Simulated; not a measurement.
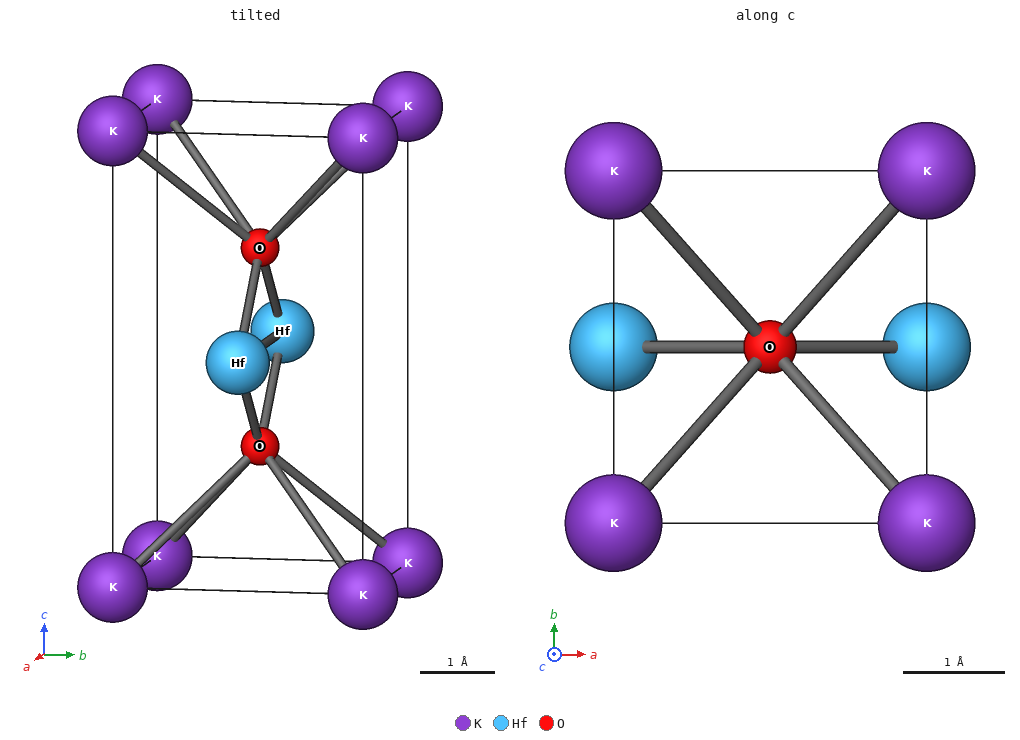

An orthographic ball-and-stick view of the structure, slightly off an axis and along the c axis. The lines enclose the conventional unit cell; boundary atoms appear with their images. Cell: a = 3.10 Å, b = 3.49 Å, c = 6.31 Å, α = 90.00°, β = 90.00°, γ = 90.00°.

The structure was taken from a structure type filled with these elements by a generator (whether the compound takes this form wasn't checked). Earlier steps of the study may have refined or changed the cell and positions. It went into a calculation with the program.

### State composition, symmetry and coordination.

The material is KHfO₂. The space group is Pmmm (No. 47); the lattice is primitive orthorhombic. One cell contains 1 K, 1 Hf, 2 O, 4 atoms in all. K bonds to eight O in a distorted cubic arrangement at about 2.9 Å. Hf is linked to four O and two Hf (about 2.1 Å to O, 3.1 Å to Hf). O is linked to four K and two Hf (about 2.9 Å to K, 2.1 Å to Hf). Not all metal-metal contacts are counted. With all bonds counted the structure is a three-dimensional framework. Leaving out the bonds to K, what remains is HfO2 chains along [100].

Level of theory and settings: DFT PBE, scalar-relativistic, plane waves, PAW, wavefunction cutoff 420 eV, 14×14×8 k-mesh, Gaussian smearing of 0.1 eV, no spin polarisation.

### Predict the gap.

A metal: bands cross the Fermi level.

### What does a Bader analysis give?

K +0.82 e; Hf +1.89 e; O -1.36 e.

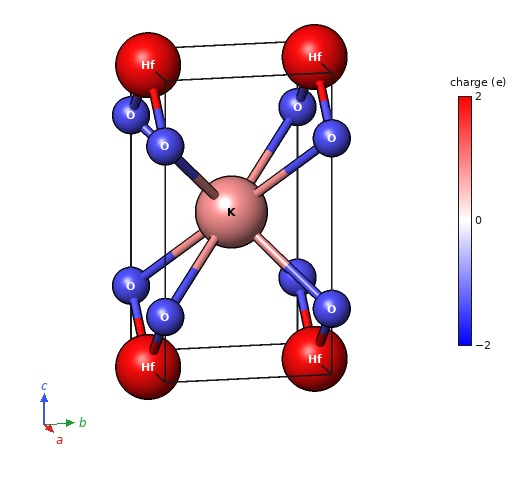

The atoms coloured by those charges. The run's cell of 4 atoms is drawn, so axes and origin can differ from the first picture.

### Does the calculation find this structure at rest?

Yes. All forces vanish to within 0.01 eV/Å. The pressure is 0.0 GPa, close to zero.

Cost: the PBE single point behind this (4 atoms in its input) took 2 min (wall time) on one thread of Intel Xeon Platinum 8259CL (Skylake/Cascade Lake), with a peak memory of 1 GiB. The command was `dft run input.yaml --threads 1 --pin off --max-ram 2560MiB --backend cpu --events-out ev --progress --plain --runs-dir out`. The host was shared, and the program was a development build.
